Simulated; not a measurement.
# Lattice dynamics of LiF (Griceite, Fm-3m), part 2 of 3

Wanted: phonon frequencies of LiF (Griceite, Fm-3m) and what follows from them.

DFT LDA, scalar-relativistic, plane waves, PAW.

So far. Step 4 (Tight relaxation): The forces vanish by symmetry and the pressure is -0.005 GPa, within the tolerances set. The cell now holds 7.47 Å³/atom. The relaxed cell has a = 3.909 Å (conventional setting).

## 5. Modes at Γ

The zone centre comes first: it holds the modes that light can see, as far as symmetry allows. The response to a homogeneous field gives the Born charges and the dielectric tensor.

Contents of input.yaml:

```yaml
crystal:
  lattice:
    - [0.0, 1.9544544205, 1.9544544205]
    - [1.9544544205, 0.0, 1.9544544205]
    - [1.9544544205, 1.9544544205, 0.0]
  atoms:
    - { symbol: Li, position: [0.0, 0.0, 0.0] }
    - { symbol: F, position: [0.5, 0.5, 0.5] }
kpoints:
  mp_grid: { grid: [12, 12, 12] }
hamiltonian:
  xc: lda
scf:
  occupations: { method: fixed }
output:
  eigenvalues: true
phonons:
  method: dfpt
  dielectric: true
  rigid_motions: translations
```

The run is started by

```
$ dft run input.yaml --threads 4 --pin off --max-ram 7168MiB --backend cpu --events-out ev --progress --plain --runs-dir out
```

Numbers of over 12 decimals in the logs are rounded to 6 here.

Output:

```text
[...]
Crystal: 2 atoms, lattice volume = 14.932 Å³
Basis set: ecut = 420 eV, 283 PW (Γ), exchange–correlation on 40×40×40 points (8 copies of the dense FFT grid, shifted against one another)
Bands: 9, of which v1, the nominal top of the filled ones, is band 5 counted from 1 (4 counted from 0)
Symmetry: 48 space group operations
k-points: 163 of 1728 (irreducible under 8 space group operations, time reversal used)
[...]
SCF iter   1: F=—  HF=-998.718459 eV  |F-HF|=—  |Δ(HF+E_count)|=         —  Δρ=2.23e-2  dr2=4.96e-2  ethr=1.77e-3  ⟨swp⟩=3.9  Hψ=7997  notcnv=0  defer=293
[...]
SCF iter   7: F=-998.696941 eV  HF=-998.696941 eV  |F-HF|=1.93e-12  |Δ(HF+E_count)|=  2.69e-10  Δρ=2.14e-7  dr2=3.15e-12  ethr=1.00e-12  ⟨swp⟩=5.9  Hψ=6875  notcnv=0
SCF 1 converged in 7 iterations: F = -998.696941 eV  dr2 = 3.15e-12
[...]
NSCF: frozen V_eff on 1 k-points
DFPT response loops at Γ: preconditioner auto → none (the input reference at scf.mixing.eps_inf says where Resta's filter doesn't serve); β = 0.50; Broyden in place of MSR1
SCF converged after 7 iterations
Free energy (F): -998.696941 eV
[...]
Internal energy: -998.696941 eV  (E = F + TS)
E sigma→0 (E₀):  -998.696941 eV
Fermi energy:    1.350765 eV
[...]
--- Band table (eV; the first three rows and the last of 163) ---
[...]
--- Phonons (Γ-DFPT): 2 representative perturbations + reference, on 163 of 1728 k-points (Σ response iterations 7) ---
  k mesh reduced under 8 symmetry operations, with k and −k counted as one. Each operation leaves every solved perturbation unchanged. A smaller set is not considered because the run solves the response to a homogeneous field
  ASR residual: 8.117e-5 → 0.000e0 eV/Å²; symmetrization residual: 5.578e-7 eV/Å²
  ASR residual per site (eV/Å²): 1.98e-5 8.12e-5
  Γ frequencies (cm⁻¹): 0.00 0.00 0.00 339.20 339.20 339.20
  ε∞ (high-frequency dielectric tensor):
        2.118236    -0.000000    -0.000000
        0.000000     2.118236    -0.000000
       -0.000000     0.000000     2.118236
  ε⁰ (static dielectric tensor: ions relaxed, cell fixed):
        8.219012    -0.000000    -0.000000
        0.000000     8.219012    -0.000000
       -0.000000    -0.000000     8.219012
  ε⁰ − ε∞ (ionic part):
        6.100776     0.000000    -0.000000
        0.000000     6.100776    -0.000000
       -0.000000    -0.000000     6.100776
  softest optical mode at Γ: 339.20 cm⁻¹; the repairs (sum rule, projections) moved no ω² at Γ by more than (1.14 cm⁻¹)²
  Born effective charges Z* (e; rows j = field, columns β = displacement):
    site 0:
         1.04054    0.00000   -0.00000
        -0.00000    1.04054    0.00000
         0.00000    0.00000    1.04054
    site 1:
        -1.04054   -0.00000    0.00000
         0.00000   -1.04054   -0.00000
         0.00000   -0.00000   -1.04054
  Z* charge neutrality: 8.120e-7 e pre-enforcement
  k-mesh period / interband length: 33.2 Å / 0.79 Å = 42.01 at k = (0.0000, 0.0000, -0.5000), direct gap 11.135 eV — 14 or more, which is no proof of convergence
  optical modes at Γ without the LO–TO term, one row a degenerate level:
      ω (cm⁻¹)  modes    IR ((D/Å)²/amu)
        339.20      3            14.7423
  optical modes at Γ + LO–TO along q̂ = [1.0000, 0.0000, 0.0000]:
      ω (cm⁻¹)  modes    IR ((D/Å)²/amu)
        339.20      2             9.8282
        668.16      1             4.9141
  optical modes at Γ + LO–TO along q̂ = [0.0000, 1.0000, 0.0000]:
      ω (cm⁻¹)  modes    IR ((D/Å)²/amu)
        339.20      2             9.8282
        668.16      1             4.9141
  optical modes at Γ + LO–TO along q̂ = [0.0000, 0.0000, 1.0000]:
      ω (cm⁻¹)  modes    IR ((D/Å)²/amu)
        339.20      2             9.8282
        668.16      1             4.9141
```

It took 4 s on 4 threads of Arm Neoverse V1, shared host; peak memory 0.34 GiB.

Numbers from this step:

| Property | Result |
| --- | --- |
| sum-rule residual before enforcement | 8.12e-5 eV/Å² |
| miss of the charge sum rule | 8.12e-7 e |
| point group | m-3m |
| highest optical mode at the zone centre (no LO-TO term) | 339.2 cm⁻¹ |
| lowest optical zone-centre mode | 339.2 cm⁻¹ |
| mean high-frequency dielectric constant | 2.118 |
| largest Born charge (third of the trace) | 1.040 e |
| mean static dielectric constant | 8.219 |
| top of the zone-centre spectrum with the field | 668.2 cm⁻¹ |

Without the LO-TO term. Patterns of degenerate modes are one choice out of their space. The modes at Γ (shares of kinetic energy by element, %):

| mode | frequency (cm⁻¹) | symmetry | Li % | F % |
| --- | --- | --- | --- | --- |
| 1 | 0.0 | acoustic | 27 | 73 |
| 2 | 0.0 | acoustic | 27 | 73 |
| 3 | 0.0 | acoustic | 27 | 73 |
| 4 | 339.2 | T1u | 73 | 27 |
| 5 | 339.2 | T1u | 73 | 27 |
| 6 | 339.2 | T1u | 73 | 27 |

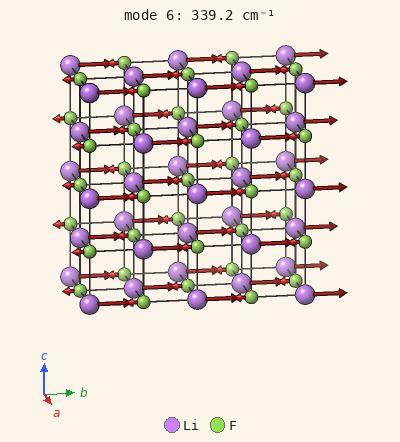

Displacement patterns of mode 6 at Γ; arrows are exaggerated. 1×2×2 conventional cells are drawn. Some periodic images of atoms are drawn too.

Optical modes at the zone centre, without and with the macroscopic field of the longitudinal modes; each column is sorted by frequency, so a row need not hold one and the same mode. Modes with and without the field, by row:

| rank among optical modes | no field (cm⁻¹) | q along (1, 0, 0) (cm⁻¹) |
| --- | --- | --- |
| 1 | 339.2 | 339.2 |
| 2 | 339.2 | 339.2 |
| 3 | 339.2 | 668.2 |

Born charge (rows field, columns displacement) (e), principal values of the symmetric part by kind of site:

| atom | atoms with these values | low | middle | high | mean |
| --- | --- | --- | --- | --- | --- |
| Li1 | 1 | 1.04 | 1.04 | 1.04 | 1.04 |
| F2 | 1 | -1.04 | -1.04 | -1.04 | -1.04 |

In full for Li1:

```
1.04 0.00 0.00
0.00 1.04 0.00
0.00 0.00 1.04
```

High-frequency dielectric tensor:

```
2.12 0.00 0.00
0.00 2.12 0.00
0.00 0.00 2.12
```

Static dielectric tensor (ions relaxed, fixed cell):

```
8.22 0.00 0.00
0.00 8.22 0.00
0.00 0.00 8.22
```

Transverse modes. Infrared lines, with heights relative to the strongest:

| position (cm⁻¹) | label | relative intensity |
| --- | --- | --- |
| 339 | T1u | 100 |

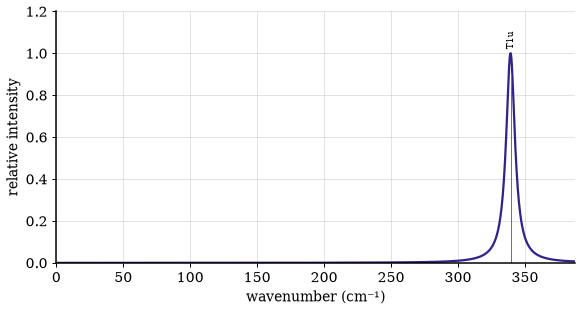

The infrared spectrum, broadened with Lorentzians of width 8 cm⁻¹; bars mark the lines.

Before it was imposed, the acoustic sum rule was missed by 8.1e-5 eV/Å² and the charge sum rule by 8.1e-7 e. Small misses are needed for a sound result but don't prove that mesh and cutoff are converged. The lowest optical mode is real, 339 cm⁻¹.

## 6. Phonons on a q mesh

Stability and thermal properties need the whole zone. Linear response on a 4×4×4 q mesh gives force constants as far as a supercell of that size would, and the tensors from the zone-centre run are typed in so that the long-range dipole term is interpolated apart.

input.yaml, the sections that differ from step 5:

```yaml
phonons:
  method: dfpt
  qmesh: [4, 4, 4]
  temperatures: { t_max: 1000, t_step: 50 }
  qpath:
    path:
      - [[0.0, 0.0, 0.0], [0.5, 0.0, 0.5], [0.625, 0.25, 0.625]]
      - [[0.375, 0.375, 0.75], [0.0, 0.0, 0.0], [0.5, 0.5, 0.5], [0.5, 0.25, 0.75], [0.5, 0.0, 0.5]]
    npoints: 10
  non_analytic_term:
    high_frequency_dielectric_tensor: [[2.1182, 0.0, 0.0], [0.0, 2.1182, 0.0], [0.0, 0.0, 2.1182]]
    born_effective_charges:
      - { species: Li, tensor: [[1.0405, 0.0, 0.0], [0.0, 1.0405, 0.0], [0.0, 0.0, 1.0405]] }
      - { species: F, tensor: [[-1.0405, 0.0, 0.0], [0.0, -1.0405, 0.0], [0.0, 0.0, -1.0405]] }
    source: "zone-centre run at this cell"
# crystal, kpoints, hamiltonian, scf, output: as in step 5
```

Output:

```text
[...]
Crystal: 2 atoms, lattice volume = 14.932 Å³
Basis set: ecut = 420 eV, 283 PW (Γ), exchange–correlation on 40×40×40 points (8 copies of the dense FFT grid, shifted against one another)
Bands: 9, of which v1, the nominal top of the filled ones, is band 5 counted from 1 (4 counted from 0)
Symmetry: 48 space group operations
k-points: 72 of 1728
[...]
SCF iter   1: F=—  HF=-998.718436 eV  |F-HF|=—  |Δ(HF+E_count)|=         —  Δρ=2.24e-2  dr2=5.00e-2  ethr=1.77e-3  ⟨swp⟩=3.9  Hψ=3520  notcnv=0  defer=122
[...]
SCF iter   7: F=-998.696941 eV  HF=-998.696941 eV  |F-HF|=2.05e-12  |Δ(HF+E_count)|=  2.01e-10  Δρ=2.13e-7  dr2=2.94e-12  ethr=1.00e-12  ⟨swp⟩=5.8  Hψ=2936  notcnv=0
SCF 1 converged in 7 iterations: F = -998.696941 eV  dr2 = 2.94e-12
[...]
DFPT response loops at q = (0, 0, 0) (fractional): preconditioner auto → none (the input reference at scf.mixing.eps_inf says where Resta's filter doesn't serve); β = 0.50; Broyden in place of MSR1
[...]
SCF converged after 7 iterations
Free energy (F): -998.696941 eV
[...]
Internal energy: -998.696941 eV  (E = F + TS)
E sigma→0 (E₀):  -998.696941 eV
Fermi energy:    1.350765 eV
[...]
--- Band table (eV; the first three rows and the last of 72) ---
[...]
--- Phonons (Γ-DFPT): 2 representative perturbations + reference (Σ response iterations 7) ---
  ASR residual: 7.296e-5 → 0.000e0 eV/Å²; symmetrization residual: 5.891e-7 eV/Å²
  ASR residual per site (eV/Å²): 1.68e-5 7.30e-5
  Γ frequencies (cm⁻¹): 0.00 0.00 0.00 339.20 339.20 339.20
--- Phonons (arbitrary-q DFPT): 8 irreducible q on the 4×4×4 mesh ---
  q = [0.0000, 0.0000, 0.0000] (star 1, of the zone-centre solve; hermiticity 5.48e-7, symmetrization 1.05e-13): -0.00 0.00 0.00 339.20 339.20 339.20
  q = [0.0000, 0.0000, 0.2500] (star 8, 2 solved perturbations on 936 of 1728 k-point pairs; hermiticity 7.83e-8, symmetrization 1.35e-13): 154.07 154.07 269.06 333.08 333.08 651.42
[...]
q = [0.0000, 0.2500, 0.2500] (star 6, 4 solved perturbations in 1608 linear systems a pass and spin channel, the states on 510 of 1728 k-point pairs; hermiticity 3.33e-8, symmetrization 5.21e-14): 183.32 183.32 279.08 357.87 357.87 577.93
[...]
sum rule: each row above includes the acoustic sum rule's correction from the zone centre's row sums; it moved no ω² by more than (1.02 cm⁻¹)²
  mesh force constants: q→R imaginary residual 1.44e-18; ASR residual 7.296e-5 → 0.000e0 eV/Å²; symmetrization residual 1.776e-15 eV/Å²
  interpolated dispersion: 63 rows × 6 modes
  density of states and harmonic sums: on the 28×28×28 q-mesh, interpolated from the force constants of a 4×4×4 supercell (with the dipole–dipole term of supplied tensors)
  largest difference from the sums on the solved wave vectors: F 8.28e-3 eV, S 1.24e-5 and C_V 3.95e-6 eV/K
  zero-point energy: 0.129137 eV/cell   skipped modes (ω ≤ 0): 3   left out of the sums: 2.28e-5 of the cell's modes: C_V's classical limit lies that fraction below 3 k_B per atom; for a crystal, a wire or a layer, F and S can be off by more, and a phonons.interpolated_qmesh denser along its periods is the remedy for the sampling
```

Run time: 37 s. Hardware: 4 threads; peak memory 0.81 GiB.

This step gave:

- sum-rule residual before enforcement: 7.30e-5 eV/Å²
- lowest frequency on the path: 0 cm⁻¹
- highest frequency on the path or at a solved wavevector: 668.1 cm⁻¹
- mean frequency: 347.2 cm⁻¹
- Debye temperature (second moment): 679 K
- logarithmic mean frequency: 328 cm⁻¹
- lowest mode on the q mesh (acoustic modes at Γ apart): 154.1 cm⁻¹
- zero-point energy per atom: 64.57 meV
- heat capacity at 300 K: 19.71 J/(mol atoms K)
- vibrational entropy at 300 K: 16.53 J/(mol atoms K)

Frequencies (cm⁻¹) solved at each irreducible wavevector; negative means imaginary. Frequencies by wavevector, by row:

| q in reciprocal lattice units | star | mode 1 | mode 2 | mode 3 | mode 4 | mode 5 | mode 6 |
| --- | --- | --- | --- | --- | --- | --- | --- |
| 0 0 0 | 1 | 0 | 0 | 0 | 339.2 | 339.2 | 339.2 |
| 0 0 0.25 | 8 | 154.1 | 154.1 | 269.1 | 333.1 | 333.1 | 651.4 |
| 0 0 -0.5 | 4 | 230.9 | 230.9 | 316.9 | 316.9 | 397.9 | 624.9 |
| 0 0.25 0.25 | 6 | 183.3 | 183.3 | 279.1 | 357.9 | 357.9 | 577.9 |
| 0 0.25 -0.5 | 24 | 241.1 | 288.4 | 349.1 | 360.6 | 379.6 | 528.4 |
| 0 0.25 -0.25 | 12 | 226.3 | 277.9 | 319.9 | 338 | 388.9 | 566.1 |
| 0 -0.5 -0.5 | 3 | 253.1 | 253.1 | 376 | 376.3 | 376.3 | 481.9 |
| 0.25 -0.5 -0.25 | 6 | 289.5 | 333.5 | 333.5 | 396.6 | 425.1 | 425.1 |

Interpolated from a 4×4×4 q mesh, with the LO-TO term (at Γ the limit along the path; where Γ stands inside the path, tables give the limit on arrival). Phonon branches along the path, in cm⁻¹:

| point | branch 1 | branch 2 | branch 3 | branch 4 | branch 5 | branch 6 |
| --- | --- | --- | --- | --- | --- | --- |
| Γ | 0 | 0 | 0 | 339 | 339 | 668 |
| X | 253 | 253 | 376 | 376 | 376 | 482 |
| U | 254 | 325 | 355 | 356 | 443 | 450 |
| jump to K | 254 | 325 | 355 | 356 | 443 | 450 |
| Γ | 0 | 0 | 0 | 339 | 339 | 668 |
| L | 231 | 231 | 317 | 317 | 398 | 625 |
| W | 290 | 334 | 334 | 397 | 425 | 425 |
| X | 253 | 253 | 376 | 376 | 376 | 482 |

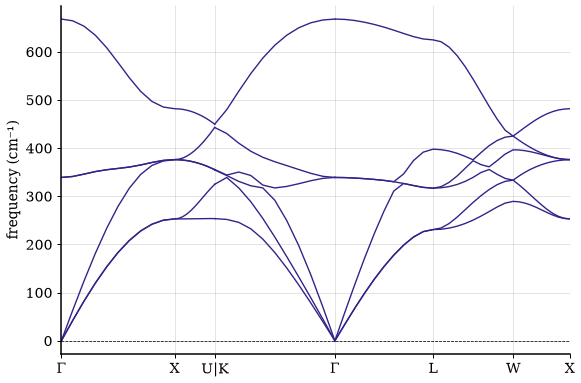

Phonon branches along the path.

The phonon density of states has structure finer than the step of the table below, so its rows give means over 50 cm⁻¹, whole bins alone (the curve runs from 5 to 665 cm⁻¹). Peaks (cm⁻¹: height): 255.0: 0.0253, 355.0: 0.0467.

Tetrahedra on a 28×28×28 mesh, mean over bins of 10 cm-1. Interpolated from a 4×4×4 q mesh. The phonon density of states by wavenumber; means over each step:

| wavenumber (cm⁻¹) | phonon density of states (1/cm⁻¹/cell) |
| --- | --- |
| 50 | 3.0e-4 |
| 100 | 0.00127 |
| 150 | 0.00338 |
| 200 | 0.00853 |
| 250 | 0.0200 |
| 300 | 0.0142 |
| 350 | 0.0395 |
| 400 | 0.0122 |
| 450 | 0.00270 |
| 500 | 0.00505 |
| 550 | 0.00491 |
| 600 | 0.00528 |

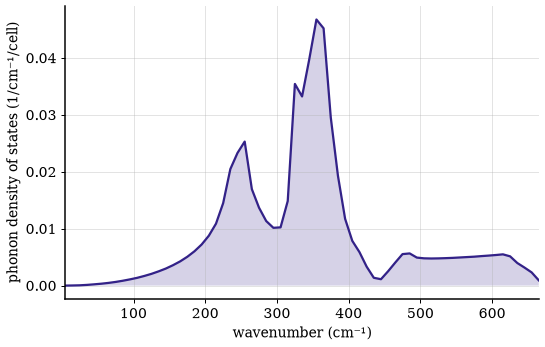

Phonon density of states, plotted against wavenumber.

The partial phonon density of states has structure finer than the step of the table below, so its rows give means over 50 cm⁻¹, whole bins alone (the curve runs from -10 to 698 cm⁻¹). Peaks (cm⁻¹: height): F 248.1: 0.0225, 359.3: 0.0228; Li 354.9: 0.0243, 475.0: 0.00538.

Phonopy on the run's constants, 21x21x21 mesh, Gaussian sigma 5.1 cm-1. Interpolated from a 4×4×4 q mesh. Table of partial phonon density of states by wavenumber; means over each step; values in 1/cm⁻¹/cell:

| wavenumber (cm⁻¹) | F | Li |
| --- | --- | --- |
| 50 | 2.3e-4 | 8.1e-5 |
| 100 | 9.7e-4 | 3.2e-4 |
| 150 | 0.00265 | 7.5e-4 |
| 200 | 0.00720 | 0.00139 |
| 250 | 0.0182 | 0.00167 |
| 300 | 0.0102 | 0.00432 |
| 350 | 0.0160 | 0.0231 |
| 400 | 0.00284 | 0.00953 |
| 450 | 2.9e-5 | 0.00278 |
| 500 | 2.2e-4 | 0.00480 |
| 550 | 3.9e-4 | 0.00449 |
| 600 | 5.9e-4 | 0.00467 |
| 650 | 5.1e-4 | 0.00211 |

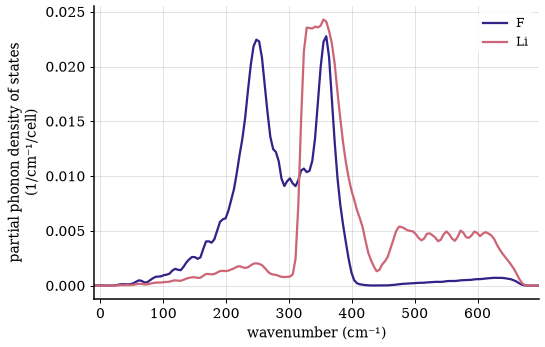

Partial phonon density of states, plotted against wavenumber.

Second derivatives of the energy by pair, one row for each kind of neighbour of each atom listed. Each entry sums the pair over the periodic images of the supercell that the q mesh stands for, and in a polar crystal it holds the long-range dipole part too. Force constants by pair, by row:

| atom | neighbour | distance (Å) | third of the trace (eV/Å²) | along the pair's line (eV/Å²) |
| --- | --- | --- | --- | --- |
| Li1 | itself | 0 | 4.478 | – |
| Li1 | F | 1.954 | -0.6301 | -0.5435 |
| Li1 | Li | 2.764 | -0.0303 | -0.836 |
| Li1 | F | 3.385 | -0.005 | 0.3286 |
| Li1 | Li | 3.909 | -0.1056 | -0.3785 |
| Li1 | F | 4.37 | 0.0354 | 0.2158 |
| Li1 | Li | 4.787 | -0.0248 | -0.1509 |
| Li1 | Li | 5.528 | -0.0146 | -0.1602 |
| Li1 | F | 5.863 | 0.0387 | 0.079 |
| F2 | itself | 0 | 6.305 | – |
| F2 | Li | 1.954 | -0.6301 | -0.5435 |
| F2 | F | 2.764 | -0.2157 | -1.163 |
| F2 | Li | 3.385 | -0.005 | 0.3286 |
| F2 | F | 3.909 | -0.0283 | -0.2439 |
| F2 | Li | 4.37 | 0.0354 | 0.2158 |
| F2 | F | 4.787 | -0.0267 | -0.1469 |
| F2 | F | 5.528 | -0.0556 | -0.2287 |
| F2 | Li | 5.863 | 0.0387 | 0.079 |

Harmonic thermodynamic functions per atom, from the density of states. Interpolated from a 4×4×4 q mesh. Thermodynamic functions, by row:

| T (K) | F_vib (meV/atom) | S (J/mol-atom/K) | C_V (J/mol-atom/K) |
| --- | --- | --- | --- |
| 0 | 64.57 | 0 | 0 |
| 50 | 64.54 | 0.222 | 0.782 |
| 100 | 64.04 | 2.091 | 5.746 |
| 200 | 58.25 | 9.367 | 15.33 |
| 300 | 44.73 | 16.53 | 19.71 |
| 400 | 24.4 | 22.51 | 21.75 |
| 500 | -1.59 | 27.49 | 22.81 |
| 600 | -32.33 | 31.71 | 23.43 |
| 700 | -67.12 | 35.35 | 23.82 |
| 800 | -105.5 | 38.55 | 24.07 |
| 900 | -146.9 | 41.4 | 24.25 |
| 1000 | -191.2 | 43.96 | 24.38 |

Harmonic mean-square displacement, third of the trace. Interpolated from a 4×4×4 q mesh. Mean square displacements, by row:

| T (K) | Li1 U_eq (Å²) | F2 U_eq (Å²) |
| --- | --- | --- |
| 0 | 0.00657 | 0.00339 |
| 100 | 0.00692 | 0.00381 |
| 300 | 0.01054 | 0.00703 |
| 600 | 0.01838 | 0.01304 |

Symmetry leaves 8 wavevectors to solve. The lowest mode among them, the acoustic zeros apart, lies at q = (0, 0, 0.25) and is real, 154 cm⁻¹.

(Part 2 of 3 ends here.)

[Logs are printed without paths, hosts, clocks, repeated set-up lines and the standing remarks that a program may print on its own settings, such as how far it seeks lower states.]

[Hosts, paths, dates, database ids (printed as entryN), source tags and the programs' standing remarks are cut or masked in the printed files.]
